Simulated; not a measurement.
**CF4: geometry relaxation (part 1 of 2)**

CF4 (C2/c, 10 atoms in the cell), computed with DFT, r2SCAN, plane-wave PAW, default files, scalar-relativistic, no spin polarisation.

The structure derives from a Materials Project entry. It belongs to a series of runs on one base structure; here: functional r2SCAN, ions relaxed at fixed cell.

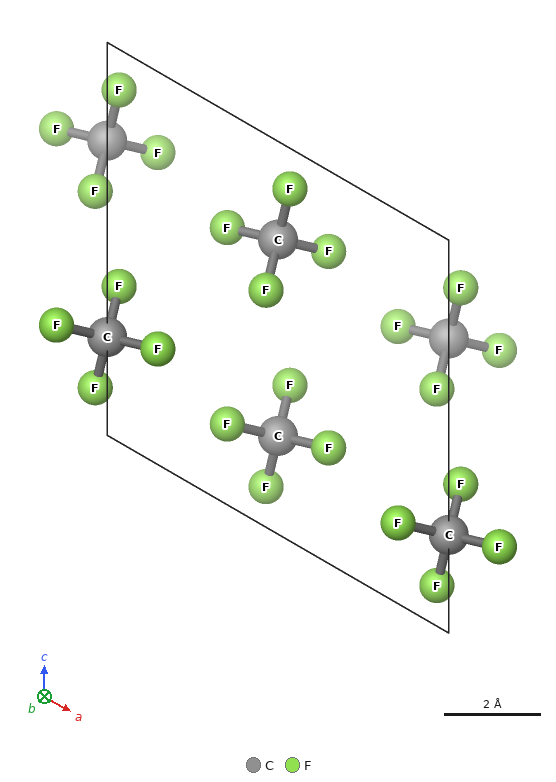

Figure 1. The input geometry (ball-and-stick view of the cell 2 times as large as that of the calculation, set on its symmetry axes, along the b axis). Near neighbours in the crystal (not all of them lie inside the picture): C has 4 F at 1.33 Å; F has 1 C at 1.33 Å.

**The input**
```yaml
crystal:
  lattice:
    - [4.1292085996, -2.0914402508, 0.0]
    - [4.1292085996, 2.0914402508, 0.0]
    - [-4.1177585202, 0.0, 7.1125039487]
  atoms:
    - { symbol: C, position: [0.93013234, 0.06986766, 0.25] }
    - { symbol: C, position: [0.06986766, 0.93013234, 0.75] }
    - { symbol: F, position: [0.26209899, 0.03449705, 0.29428399] }
    - { symbol: F, position: [0.96550295, 0.73790101, 0.20571601] }
    - { symbol: F, position: [0.73790101, 0.96550295, 0.70571601] }
    - { symbol: F, position: [0.03449705, 0.26209899, 0.79428399] }
    - { symbol: F, position: [0.21923244, 0.71085973, 0.60347829] }
    - { symbol: F, position: [0.28914027, 0.78076756, 0.89652171] }
    - { symbol: F, position: [0.78076756, 0.28914027, 0.39652171] }
    - { symbol: F, position: [0.71085973, 0.21923244, 0.10347829] }
kpoints:
  mp_grid: { grid: [7, 7, 4] }
scf:
  occupations: { method: fermi_dirac, width: 0.01 }
hamiltonian:
  xc: r2scan
  pseudopotentials: { kind: paw }
output:
  forces: true
  stress: true
  populations: true
  efg: { contact_densities: true }
relax:
  f_tol: 0.02
  max_steps: 60
```

Launch command:
```bash
dft run input.yaml --threads 1 --pin off --max-ram 3072MiB --backend cpu --events-out ev --progress --plain --runs-dir out
```

**Log**
```
Warning: output.stress: scf.convergence.dr2_threshold = 1e-7 eV (the SCF's general default) is looser than the 1e-9 eV advised for a printed stress (1e-10 eV for each atom of the cell: 10). What an SCF threshold leaves in a stress goes as its square root, and in the free energy as the threshold itself, and one threshold admits the most on a small cell: of the crystals measured, under no hybrid functional and no lock of the moments, on runs that ended without the residual-converged pass, on stresses that held no estimate of that error, the worst erred by over 100 MPa in a component at 1e-7 eV an atom and by under 5 at 1e-10. Every solve of this run answers to scf.convergence.dr2_threshold, and the tensor of one is reported: a single SCF on the reported geometry and on this run's grids (its basis.xc_grid and basis.ecutrho_ratio typed), with scf.convergence.dr2_threshold at 1e-9 eV or tighter, prints it and tightens no other solve. Else set scf.convergence.dr2_threshold to 1e-9 eV or tighter. The threshold is an SCF's pass mark: one that does not reach it within its budget of iterations ends unconverged, or closes short of it on a stop that the run arms, and scf.convergence.dr2_threshold's page says what that costs each kind of run
Engine: dft, aarch64-unknown-linux-gnu
Pseudopotentials: kind: paw
Pseudopotential: C, paw, valence charge 4, recommended cutoff 500 eV (meta_gga), C.paw
Pseudopotential: F, paw, valence charge 7, recommended cutoff 500 eV (meta_gga), F.paw
Functional definition: r2SCAN
  parameter k0 = 0.174
  parameter k1 = 0.065
  parameter a1 = 4.9479
  exchange = r2scan_x(k0 = k0, k1 = k1, a1 = a1)
  correlation = r2scan_c
Crystal: 10 atoms, lattice volume = 122.847 Å³
Basis set: ecut = 500 eV, 3129 PW (Γ), exchange–correlation on 144×144×240 points (64 copies of the dense FFT grid, shifted against one another)
Bands: 42, of which v1, the nominal top of the filled ones, is band 32 counted from 1 (31 counted from 0)
Symmetry: 4 space group operations
Space group: C2/c (ITA 15), of the structure as read, at distance tolerance 5.0e-5 Å
k-points: 60 of 196
Non-local potential: C, projectors of the file, l = 0: 2, l = 1: 2, l = 2: 1
Non-local potential: F, projectors of the file, l = 0: 2, l = 1: 2, l = 2: 1
PAW form: soft (Blöchl's): semilocal exchange-correlation on the pseudo side does not see the compensation charge
PAW frozen core: C, regenerated for the run's functional (the file was generated under x = pbe(κ = 0.804, μ = 0.2195149727645171), c = pbe(β = 0.06672455060314922))
PAW frozen core: F, regenerated for the run's functional (the file was generated under x = pbe(κ = 0.804, μ = 0.2195149727645171), c = pbe(β = 0.06672455060314922))
PAW one-centre angular grid: C, 302 points (default); XC on 239 of its mesh's 2573 points in the sphere
PAW one-centre angular grid: F, 302 points (default); XC on 160 Gauss nodes
Initial density: superposition of atomic densities (neutral atoms: chi_scale 0, normalization atom), corrected by the library's trained network
Initial wavefunctions: pseudopotential atomic-orbital guess
Functional: x = r2scan, c = r2scan; τ floored in thin density (d = 2e-4 eV/Å³)
SCF iter   1: F=—  HF=-6978.095874 eV  |F-HF|=—  |Δ(HF+E_count)|=         —  Δρ=1.33e-2  dr2=1.72e-1  dr2_τ=8.29e-1  ethr=1.77e-3  ⟨swp⟩=6.2  Hψ=10104  notcnv=0  defer=6
preconditioner: auto → Resta (q_TF=auto, 2.447 Å⁻¹)  ε∞=2.4  [insulator: Δε(μ)=10.532 eV  Ē_g=22.381 eV  σ=0.010 eV  W_gap=1.00  n_scr=30 (ndim 8)  ℏωp=26.8 eV  f_vac=0.237  D(μ)=0.00/eV (n_scr^D=0)  ε∞_Penn≈2.4]
SCF iter   2: F=—  HF=-6978.210240 eV  |F-HF|=—  |Δ(HF+E_count)|=   1.14e-1  Δρ=4.90e-3  dr2=9.60e-3  dr2_τ=5.76e-3  ethr=2.69e-4  ⟨swp⟩=3.0  Hψ=5647  notcnv=0  defer=120
SCF iter   3: F=—  HF=-6978.210367 eV  |F-HF|=—  |Δ(HF+E_count)|=   1.28e-4  Δρ=2.08e-3  dr2=2.25e-3  dr2_τ=3.73e-4  ethr=1.50e-5  ⟨swp⟩=2.8  Hψ=2959  notcnv=0  defer=120
SCF iter   4: F=—  HF=-6978.210457 eV  |F-HF|=—  |Δ(HF+E_count)|=   9.00e-5  Δρ=2.40e-4  dr2=5.33e-5  dr2_τ=6.23e-6  ethr=3.51e-6  ⟨swp⟩=3.0  Hψ=3887  notcnv=0  defer=120
iter 5 did not close the SCF: its close was put off for the readings that it lacked (scf_convergence_deferred on its scf_iter line)
SCF iter   5: F=-6978.210514 eV  HF=-6978.210511 eV  |F-HF|=2.60e-6  |Δ(HF+E_count)|=   5.40e-5  Δρ=5.35e-5  dr2=1.79e-6  dr2_τ=4.68e-7  ethr=8.33e-8  ⟨swp⟩=2.1  Hψ=3526  notcnv=0  defer=120
SCF iter   6: F=-6978.210514 eV  HF=-6978.210514 eV  |F-HF|=4.48e-7  |Δ(HF+E_count)|=   3.13e-6  Δρ=3.43e-5  dr2=7.54e-7  dr2_τ=7.98e-8  ethr=2.79e-9  ⟨swp⟩=2.0  Hψ=8625  notcnv=0
SCF 1 converged in 6 iterations: F = -6978.210514 eV  dr2 = 7.54e-7
  greatest PAW one-centre occupation: 0.937 electrons in one spin orbital (limit 2), on the F atom at site 9 (counted from 0), in its partial waves of l = 0
relax step   1: F+E_penalty+E_count = -6978.21051379 eV  Δ(F+E_penalty+E_count) = +0.000e0 eV  max|allowed force component| = 4.249e-1 eV/Å  Δτ_max = 0.0000 Å  (6 SCF iters, dr2 threshold 1.00e-5 eV, accepted)
Initial density: handed on by an earlier stage of this run
Initial wavefunctions: those handed on with the density
iter 1 solved again at ethr=1.37e-5 eV; its pass at ethr=3.10e-3 eV (dr2=8.76e-3 eV) is discarded
SCF iter   1: F=—  HF=-6978.180748 eV  |F-HF|=—  |Δ(HF+E_count)|=         —  Δρ=7.21e-3  dr2=9.16e-3  dr2_τ=1.39e-1  ethr=1.37e-5  ⟨swp⟩=2.7  Hψ=8837  notcnv=0  defer=120
preconditioner: auto → Resta (q_TF=auto, 2.447 Å⁻¹)  ε∞=2.4  [insulator: Δε(μ)=10.502 eV  Ē_g=22.417 eV  σ=0.010 eV  W_gap=1.00  n_scr=30 (ndim 8)  ℏωp=26.8 eV  f_vac=0.272  D(μ)=0.00/eV (n_scr^D=0)  ε∞_Penn≈2.4]
SCF iter   2: F=—  HF=-6978.227072 eV  |F-HF|=—  |Δ(HF+E_count)|=   4.63e-2  Δρ=3.56e-3  dr2=2.09e-3  dr2_τ=6.33e-4  ethr=1.37e-5  ⟨swp⟩=3.0  Hψ=5257  notcnv=0  defer=120
SCF iter   3: F=—  HF=-6978.228549 eV  |F-HF|=—  |Δ(HF+E_count)|=   1.48e-3  Δρ=6.30e-4  dr2=1.41e-4  dr2_τ=3.78e-5  ethr=3.26e-6  ⟨swp⟩=2.0  Hψ=4320  notcnv=0  defer=120
SCF iter   4: F=—  HF=-6978.228580 eV  |F-HF|=—  |Δ(HF+E_count)|=   3.07e-5  Δρ=1.75e-4  dr2=9.77e-6  dr2_τ=2.86e-6  ethr=1.76e-8  ⟨swp⟩=3.0  Hψ=10121  notcnv=0
SCF iter   5: F=-6978.228586 eV  HF=-6978.228585 eV  |F-HF|=3.76e-7  |Δ(HF+E_count)|=   5.94e-6  Δρ=3.83e-5  dr2=5.86e-7  dr2_τ=1.44e-7  ethr=1.53e-8  ⟨swp⟩=4.0  Hψ=7953  notcnv=0
SCF 2 converged in 5 iterations: F = -6978.228586 eV  dr2 = 5.86e-7
relax step   2: F+E_penalty+E_count = -6978.22858584 eV  Δ(F+E_penalty+E_count) = -1.807e-2 eV  max|allowed force component| = 1.670e-1 eV/Å  Δτ_max = 0.0188 Å  (5 SCF iters, dr2 threshold 1.13e-5 eV, accepted)
SCF iter   1: F=—  HF=-6978.228106 eV  |F-HF|=—  |Δ(HF+E_count)|=         —  Δρ=2.40e-3  dr2=1.43e-3  dr2_τ=1.11e-2  ethr=8.80e-6  ⟨swp⟩=3.5  Hψ=6396  notcnv=0  defer=120
preconditioner: auto → Resta (q_TF=auto, 2.447 Å⁻¹)  ε∞=2.4  [insulator: Δε(μ)=10.541 eV  Ē_g=22.528 eV  σ=0.010 eV  W_gap=1.00  n_scr=30 (ndim 8)  ℏωp=26.8 eV  f_vac=0.274  D(μ)=0.00/eV (n_scr^D=0)  ε∞_Penn≈2.4]
SCF iter   2: F=—  HF=-6978.231656 eV  |F-HF|=—  |Δ(HF+E_count)|=   3.55e-3  Δρ=1.12e-3  dr2=2.51e-4  dr2_τ=5.59e-5  ethr=2.23e-6  ⟨swp⟩=2.4  Hψ=5195  notcnv=0  defer=120
SCF iter   3: F=—  HF=-6978.231754 eV  |F-HF|=—  |Δ(HF+E_count)|=   9.81e-5  Δρ=1.58e-4  dr2=9.15e-6  dr2_τ=2.37e-6  ethr=3.92e-7  ⟨swp⟩=2.0  Hψ=4215  notcnv=0  defer=120
SCF iter   4: F=-6978.231758 eV  HF=-6978.231757 eV  |F-HF|=7.12e-7  |Δ(HF+E_count)|=   3.35e-6  Δρ=6.24e-5  dr2=1.01e-6  dr2_τ=3.29e-7  ethr=2.72e-9  ⟨swp⟩=4.6  Hψ=8403  notcnv=0
SCF 3 converged in 4 iterations: F = -6978.231758 eV  dr2 = 1.01e-6
relax step   3: F+E_penalty+E_count = -6978.23175785 eV  Δ(F+E_penalty+E_count) = -3.172e-3 eV  max|allowed force component| = 5.688e-3 eV/Å  Δτ_max = 0.0049 Å  (4 SCF iters, dr2 threshold 1.74e-6 eV, accepted)
iter 1 solved again at ethr=1.58e-9 eV; its pass at ethr=3.10e-3 eV (dr2=1.01e-6 eV) is discarded
SCF iter   1: F=—  HF=-6978.231757 eV  |F-HF|=—  |Δ(HF+E_count)|=         —  Δρ=6.24e-5  dr2=1.01e-6  dr2_τ=3.29e-7  ethr=1.58e-9  ⟨swp⟩=1.0  Hψ=6480  notcnv=0  defer=120
preconditioner: auto → Resta (q_TF=auto, 2.447 Å⁻¹)  ε∞=2.4  [insulator: Δε(μ)=10.543 eV  Ē_g=22.533 eV  σ=0.010 eV  W_gap=1.00  n_scr=30 (ndim 8)  ℏωp=26.8 eV  f_vac=0.274  D(μ)=0.00/eV (n_scr^D=0)  ε∞_Penn≈2.4]
SCF iter   2: F=—  HF=-6978.231758 eV  |F-HF|=—  |Δ(HF+E_count)|=   6.10e-7  Δρ=3.17e-5  dr2=2.62e-7  dr2_τ=6.42e-8  ethr=1.58e-9  ⟨swp⟩=2.0  Hψ=4310  notcnv=0  defer=120
SCF iter   3: F=-6978.231758 eV  HF=-6978.231758 eV  |F-HF|=6.54e-10  |Δ(HF+E_count)|=   2.74e-7  Δρ=7.25e-6  dr2=2.83e-8  dr2_τ=6.08e-9  ethr=1.56e-10  ⟨swp⟩=4.4  Hψ=8069  notcnv=0
SCF 4 converged in 3 iterations: F = -6978.231758 eV  dr2 = 2.83e-8
relax step   4: F+E_penalty+E_count = -6978.23175802 eV  Δ(F+E_penalty+E_count) = -1.704e-7 eV  max|allowed force component| = 5.029e-3 eV/Å  Δτ_max = 0.0000 Å  (3 SCF iters, accepted)
NSCF: frozen V_eff on 60 k-points
the band table was solved once a step of the walk had ended and its energy, with any forces and stress, was formed, with the checks that follow a solve (12303 applications of the Hamiltonian). They found nothing against the state; the energy, forces and stress were not computed again (output.eigenvalues in the input reference)
iter 1 solved again at ethr=4.41e-11 eV; its pass at ethr=3.10e-3 eV (dr2=2.82e-8 eV) is discarded
SCF iter   1: F=—  HF=-6978.231758 eV  |F-HF|=—  |Δ(HF+E_count)|=         —  Δρ=7.25e-6  dr2=2.83e-8  dr2_τ=6.09e-9  ethr=4.41e-11  ⟨swp⟩=1.0  Hψ=7352  notcnv=0
preconditioner: auto → Resta (q_TF=auto, 2.447 Å⁻¹)  ε∞=2.4  [insulator: Δε(μ)=10.543 eV  Ē_g=22.531 eV  σ=0.010 eV  W_gap=1.00  n_scr=30 (ndim 8)  ℏωp=26.8 eV  f_vac=0.274  D(μ)=0.00/eV (n_scr^D=0)  ε∞_Penn≈2.4]
SCF iter   2: F=-6978.231758 eV  HF=-6978.231758 eV  |F-HF|=4.59e-9  |Δ(HF+E_count)|=   3.97e-9  Δρ=2.79e-6  dr2=4.61e-9  dr2_τ=9.37e-10  ethr=4.41e-11  ⟨swp⟩=4.0  Hψ=6877  notcnv=0
SCF 5 converged in 2 iterations: F = -6978.231758 eV  dr2 = 4.61e-9
```

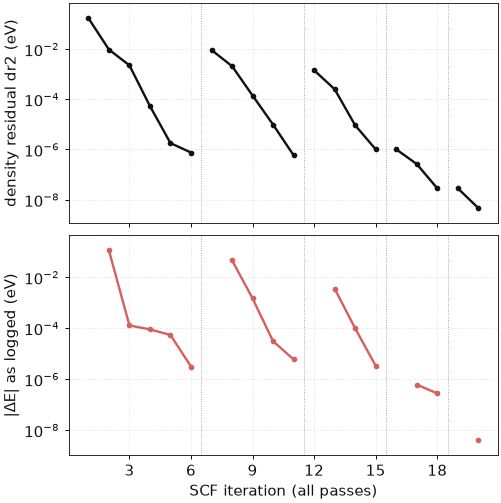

Figure 2. Convergence of the self-consistent field: density residual dr2 and size of the energy change against the SCF iteration. Dotted lines part the SCF passes that the log prints in full.

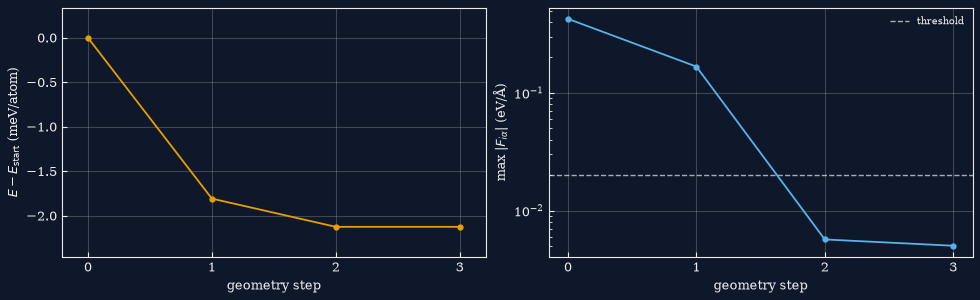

Figure 3. Progress of the relaxation, step by step (the first geometry is step 0 here and step 1 in the log).

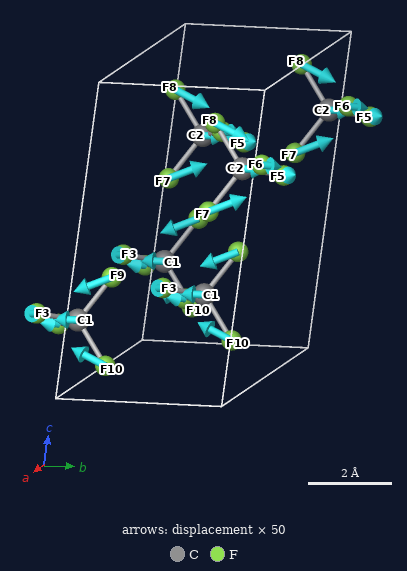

Figure 4. The starting structure with the displacements as teal arrows, magnified 50 times (ball-and-stick view of the cell 2 times as large as that of the calculation, set on its symmetry axes, with bonded neighbours outside it, seen slightly off an axis). Over 3 geometry steps the energy falls by 2.1 meV per atom. Largest force component: 0.42 eV/Å at the start, 0.005 eV/Å at the end. The largest moves, 0.020 Å, are those of F7, F8, F9 and F10. By element the largest moves are F 0.020 Å, C 0.013 Å. The cell doesn't change. Among the contacts that change: C1–F10 1.334 → 1.324 Å. The space group stays C2/c (No. 15). (Atoms are counted from 1 in the order of the input.)

Cost: the run behind this (10 atoms in its input) needed 4.4 min (wall time) on one thread of Arm Neoverse N1, with a peak memory of 1 GiB. The host was shared, and the program was a development build.
